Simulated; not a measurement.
Run report: P, single-point calculation

The run: single-point calculation of P (P1, 4 atoms in the cell). Method and program: DFT r2SCAN, scalar-relativistic, plane waves, PAW, no spin polarisation.

The structure derives from a Materials Project entry. It belongs to a series of runs on one base structure; here: atom 1 (P) moved by (+0.200, -0.200) A along [1 1 0] and z. Figures and captions count atoms from 1; the log counts them from 0 in places.

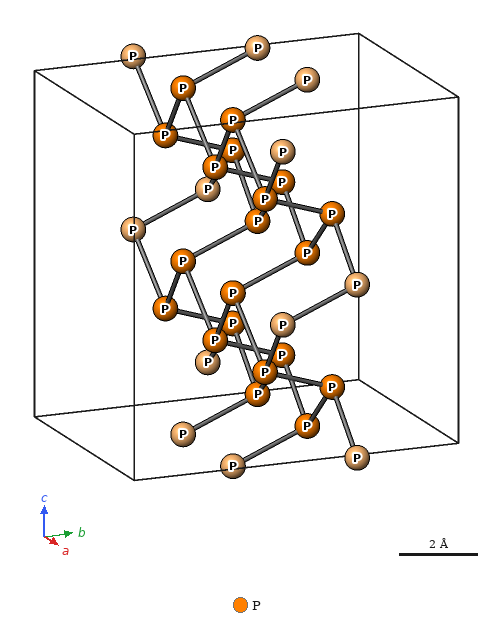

Fig. 1: The structure (ball-and-stick view of the 2 × 2 repeat of the cell, with the vacuum cut short, seen slightly off an axis; neighbours outside the cell are drawn fainter).

## Input
```yaml
crystal:
  lattice:
    - [3.2904850351, 0.0, 0.0]
    - [0.0, 34.8586008271, 0.0]
    - [0.0, 0.0, 4.636128024]
  atoms:
    - { symbol: P, position: [0.0429788784, 0.9741835432, 0.548343761] }
    - { symbol: P, position: [0.0, 0.0298734572, 0.4085167918] }
    - { symbol: P, position: [0.5, 0.0298734572, 0.0914832082] }
    - { symbol: P, position: [0.5, 0.9701265428, 0.9085167918] }
basis:
  ecutwfc: 500
kpoints:
  mp_grid: { grid: [8, 1, 6] }
hamiltonian:
  xc: r2scan
scf:
  occupations: { method: gaussian, width: 0.05 }
output:
  forces: true
  stress: true
  eigenvalues: true
  write_density: true
  write_potential: true
  elf: true
  volumetric_format: npy
```

Machine: 2 threads of Arm Neoverse V2, 24 GiB of memory available, shared host.

Launch command:
```bash
dft run input.yaml --threads 2 --pin off --max-ram 5120MiB --backend cpu --events-out ev --progress --plain --runs-dir out
```

## What the program printed
```
Engine: dft, aarch64-unknown-linux-gnu
Pseudopotentials: kind: paw
Pseudopotential: P, paw, valence charge 5, recommended cutoff 500 eV (meta_gga), P.paw
Functional definition: r2SCAN
  parameter k0 = 0.174
  parameter k1 = 0.065
  parameter a1 = 4.9479
  exchange = r2scan_x(k0 = k0, k1 = k1, a1 = a1)
  correlation = r2scan_c
Crystal: 4 atoms, lattice volume = 531.772 Å³
Basis set: ecut = 500 eV, 13433 PW (Γ), exchange–correlation on 96×1024×144 points (64 copies of the dense FFT grid, shifted against one another)
Bands: 14, of which v1, the nominal top of the filled ones, is band 10 counted from 1 (9 counted from 0)
Symmetry: 1 space group operations
Space group: P1 (ITA 1), of the structure as read, at distance tolerance 8.1e-5 Å
k-points: 26 of 48 (time reversal used)
Non-local potential: P, projectors of the file, l = 0: 2, l = 1: 2, l = 2: 2
PAW form: soft (Blöchl's): semilocal exchange-correlation on the pseudo side does not see the compensation charge
PAW frozen core: P, regenerated for the run's functional (the file was generated under x = pbe(κ = 0.804, μ = 0.2195149727645171), c = pbe(β = 0.06672455060314922))
PAW one-centre angular grid: P, 302 points (default); XC on 160 Gauss nodes
Initial density: superposition of atomic densities (neutral atoms: chi_scale 0, normalization atom), corrected by the library's trained network
Initial wavefunctions: pseudopotential atomic-orbital guess
Functional: x = r2scan, c = r2scan; τ floored in thin density (d = 2e-4 eV/Å³)
SCF iter   1: F=—  HF=-3035.989770 eV  |F-HF|=—  |Δ(HF+E_count)|=         —  Δρ=2.03e-3  dr2=3.56e-2  dr2_τ=3.63e-2  ethr=1.77e-3  ⟨swp⟩=11.3  Hψ=3507  notcnv=0
preconditioner: auto → Resta (q_TF=auto, 1.579 Å⁻¹)  ε∞=1.6  [insulator: Δε(μ)=1.241 eV  Ē_g=9.274 eV  σ=0.050 eV  W_gap=1.00  n_scr=34 (ndim 8)  ℏωp=7.2 eV  f_vac=0.808  D(μ)=0.00/eV (n_scr^D=0)  ε∞_Penn≈1.6  vacuum switching on, ρ_ref=6.2e-3 e/Å³]
SCF iter   2: F=—  HF=-3036.014300 eV  |F-HF|=—  |Δ(HF+E_count)|=   2.45e-2  Δρ=1.06e-3  dr2=9.83e-3  dr2_τ=1.84e-4  ethr=1.78e-4  ⟨swp⟩=3.5  Hψ=1036  notcnv=0
SCF iter   3: F=—  HF=-3036.015657 eV  |F-HF|=—  |Δ(HF+E_count)|=   1.36e-3  Δρ=6.71e-4  dr2=1.35e-2  dr2_τ=9.02e-5  ethr=4.92e-5  ⟨swp⟩=3.4  Hψ=734  notcnv=0
SCF iter   4: F=—  HF=-3036.014110 eV  |F-HF|=—  |Δ(HF+E_count)|=   1.55e-3  Δρ=2.95e-4  dr2=5.40e-4  dr2_τ=9.61e-6  ethr=4.92e-5  ⟨swp⟩=2.2  Hψ=510  notcnv=0
SCF iter   5: F=—  HF=-3036.014254 eV  |F-HF|=—  |Δ(HF+E_count)|=   1.44e-4  Δρ=7.21e-5  dr2=2.48e-5  dr2_τ=1.19e-6  ethr=2.70e-6  ⟨swp⟩=3.0  Hψ=633  notcnv=0
SCF iter   6: F=—  HF=-3036.014326 eV  |F-HF|=—  |Δ(HF+E_count)|=   7.20e-5  Δρ=2.26e-5  dr2=3.31e-6  dr2_τ=1.45e-7  ethr=1.24e-7  ⟨swp⟩=2.7  Hψ=676  notcnv=0
SCF iter   7: F=—  HF=-3036.014330 eV  |F-HF|=—  |Δ(HF+E_count)|=   3.69e-6  Δρ=5.27e-6  dr2=1.68e-7  dr2_τ=6.05e-9  ethr=1.65e-8  ⟨swp⟩=2.6  Hψ=666  notcnv=0
SCF iter   8: F=-3036.014331 eV  HF=-3036.014331 eV  |F-HF|=5.88e-8  |Δ(HF+E_count)|=   5.31e-7  Δρ=1.62e-6  dr2=1.64e-8  dr2_τ=4.83e-10  ethr=5.00e-10  ⟨swp⟩=14.8  Hψ=3557  notcnv=0
SCF 1 converged in 8 iterations: F = -3036.014331 eV  dr2 = 1.64e-8
  greatest PAW one-centre occupation: 0.815 electrons in one spin orbital (limit 2), on the P atom at site 3 (counted from 0), in its partial waves of l = 0
WARN: The output density's exchange-correlation potential varies sharply where the density is thin. Do not read a vacuum level from v_tot or v_xc, or from such a field of the output density. On a cell that repeats whose density bears no net charge and no dipole along the vacuum's axis use v_es (v_loc + v_h of the components); under efield.dipole_correction with no amplitude use v_es + v_field, which holds any external_charges[].barrier, or the levels of the report's work_function block, which leave it out; under a non-zero efield.amplitude the vacuum is tilted and has no level; on a cell that repeats and bears such a dipole with no correction it is tilted too, and efield.dipole_correction with no amplitude gives each side of its ramp a level where efield: is served; in a cell that repeats whose density bears a net charge (total_charge, or a fill off its count) it is curved and has none; of a slab under crystal.periodic whose density bears no net charge use v_es, which has a level on each side, short of where the two are joined; of another it falls or rises all the way out and has none; of a slab beside external_charges read slab_vacuum_level instead, which it has where they leave it neutral. The grid or the basis barely resolves most such structure, and the values can differ between equally converged runs; as a rule a tighter scf.convergence.dr2_threshold does not remove it. Where the density itself ripples (under the LDA too) a higher basis.ecutwfc lessens it. The files hold the spikes' plane waves up to the density's cutoff. Files: v_tot_of_output_density and the like, and their columns of v_z.tsv (output.write_potential); v_xc_of_output_density and the like, and their columns of v_comp_z.tsv (output.write_potential_components). Measured: with its Gaussian average of σ = 0.25 Å subtracted twice, the exchange-correlation potential is over 0.1 eV at 560 of the grid points where the equally averaged density (valence and model cores) is under 1e-3 e/Å³, and 0.384 eV at the most among them, at an averaged density of 9.9e-4 e/Å³. The input density's (outcome.potential() and, of a run that writes arrays, v_tot and v_xc) is over 0.1 eV, so measured, at 559 points of its own thin density, 0.384 eV at the most. See output.write_potential in the manual, Limitations
SCF converged after 8 iterations
Free energy (F): -3036.014331 eV
Harris-Foulkes:  -3036.014331 eV  (|F-HF|=5.88e-8)
Internal energy: -3036.014331 eV  (E = F + TS)
E sigma→0 (E₀):  -3036.014331 eV
Fermi energy:    -3.110740 eV
--- Per-component energies (eV) ---
  E_band       = -198.803611
  E_kinetic    = 279.918429
  E_local      = -11055.663557  (includes V_loc(G=0)·N_el)
  E_nonlocal   = 133.652356
  E_hartree    = 5360.914472
  E_xc         = -232.332422
  E_vxc        = -259.554171  (∫ρ·V_xc dr)
  E_paw        = -2303.154298  (= ΣΔE_a)
  E_vpaw       = -31.440560  (= ΣTr[D̂ρ^β])
  E_aug_tail   = 0.000002  (compensation charges beyond the density's cutoff)
  E_vtau       = 12.449688  (kinetic-family band-sum trace: ∫τ·v_τ [+ j·A + Jᵃ·Aᵃ] dr)
  E_ewald      = 4781.014056
  E_core_change = -0.363369  (= ΣΔE_core)
  E_smearing   = -0.000000  (= −TS)
  E_closure    = -0.000000  (closes the sum)
  Σ components = -3036.014331   (vs F -3036.014331, Δ=0.00e0)
--- Forces (eV/Å), atoms counted from 1 ---
  atom   1  P     -0.89144006    -2.59332901     2.50472819
  atom   2  P      0.06369131     2.30834406    -0.55932715
  atom   3  P      0.13173363     0.09250485    -0.29090295
  atom   4  P      0.69601356     0.19249218    -1.65448709
  max |Σ_I F_I| component: 1.21e-5 eV/Å
--- Stress (GPa, compression-positive) ---
        0.032225       0.084644       0.322160
        0.084643       1.396038      -0.426798
        0.322160      -0.426797      -0.570956
  P = ⅓ Tr σ = 0.2858 GPa (2.858 kbar)
--- Band table (eV; the first three rows and the last of 26) ---
  k-point 0: bands = ["-19.4726", "-16.1278", "-13.8152", "-9.4721", "-8.5691", "-8.2650", "-7.0271", "-5.2332", "-4.4648", "-3.7360", "-1.8912", "-1.6357", "-0.7352", "0.1025"]
  k-point 1: bands = ["-19.3379", "-16.4356", "-13.6879", "-10.1634", "-8.0665", "-7.8992", "-6.9307", "-4.9112", "-4.4342", "-4.3016", "-1.5813", "-1.3436", "-0.8925", "-0.0685"]
  k-point 2: bands = ["-18.9712", "-17.1197", "-13.2641", "-11.2902", "-7.4226", "-6.7429", "-6.6745", "-5.4398", "-4.9781", "-4.0268", "-1.4466", "-1.1286", "-0.3681", "-0.0165"]
  k-point 25: bands = ["-16.6864", "-15.8537", "-13.7804", "-12.9811", "-8.7924", "-8.7232", "-8.3662", "-8.1702", "-4.6735", "-4.5749", "-0.7543", "-0.4857", "-0.1680", "0.5639"]
```

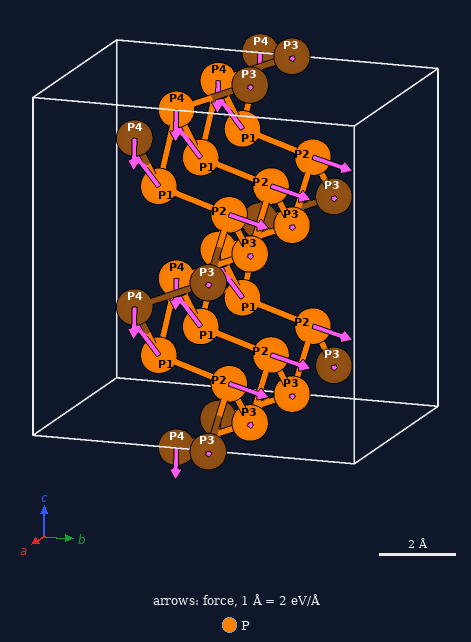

Fig. 2: Forces on the atoms as pink arrows (ball-and-stick view of the 2 × 2 repeat of the cell, with the vacuum cut short, seen slightly off an axis; neighbours outside the cell are drawn fainter; atoms are numbered from 1 in the order of the input). The largest act on P1 (3.71 eV/Å); P2 (2.38 eV/Å); P4 (1.81 eV/Å). The geometry is not a stationary point of this energy.

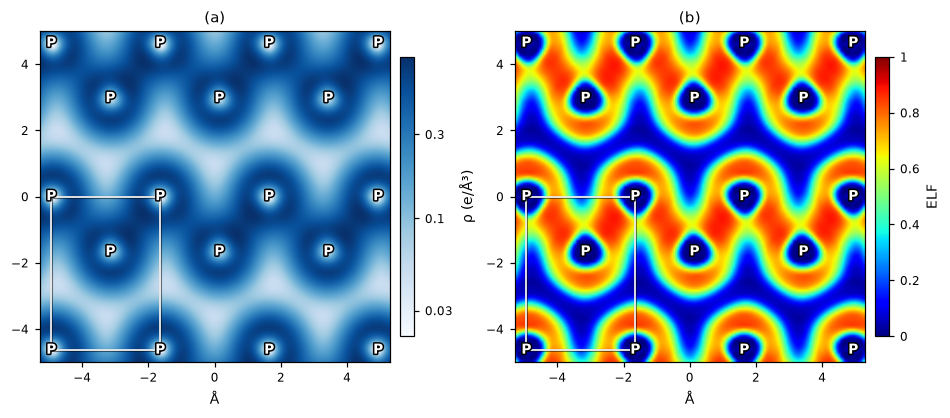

Fig. 3: (a) valence charge density (pseudo); (b) electron localisation function on the (001) plane of the conventional cell. P–P (2.25 Å): ρ is about 0.73 e/Å³ halfway, a local maximum along the line; the ELF peaks at about 0.90 between the atoms (a covalent bond). Away from the nuclei the density in this plane falls to 0.05 e/Å³ at its lowest. In a PAW calculation such maps are meaningful between the atoms, not at the nuclei.

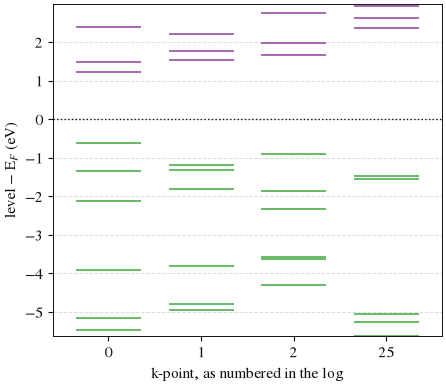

Fig. 4: Kohn–Sham levels near the Fermi level (dotted) at the few k-points that the log prints; levels within 0.02 eV of each other stand side by side. Among these points the highest filled and lowest empty levels are 1.84 eV apart; the gap on the full mesh, 1.25 eV, has an edge at a point that isn't printed.

## Summary

- outcome: converged
- space group (tolerance 0.01 Å): P1 (1)
- electrons treated: 20
- free energy: −3036.0143 eV
- Fermi energy: −3.111 eV
- gap on the k-point mesh: 1.25 eV
- pressure: 0.29 GPa
- largest force (length of the vector): 3.714 eV/Å
- wall time: 30 s (CPU time 60 s)
- peak memory: 1.4 GiB

## Notes

The program warns: the exchange-correlation potential is rough where the density is thin.
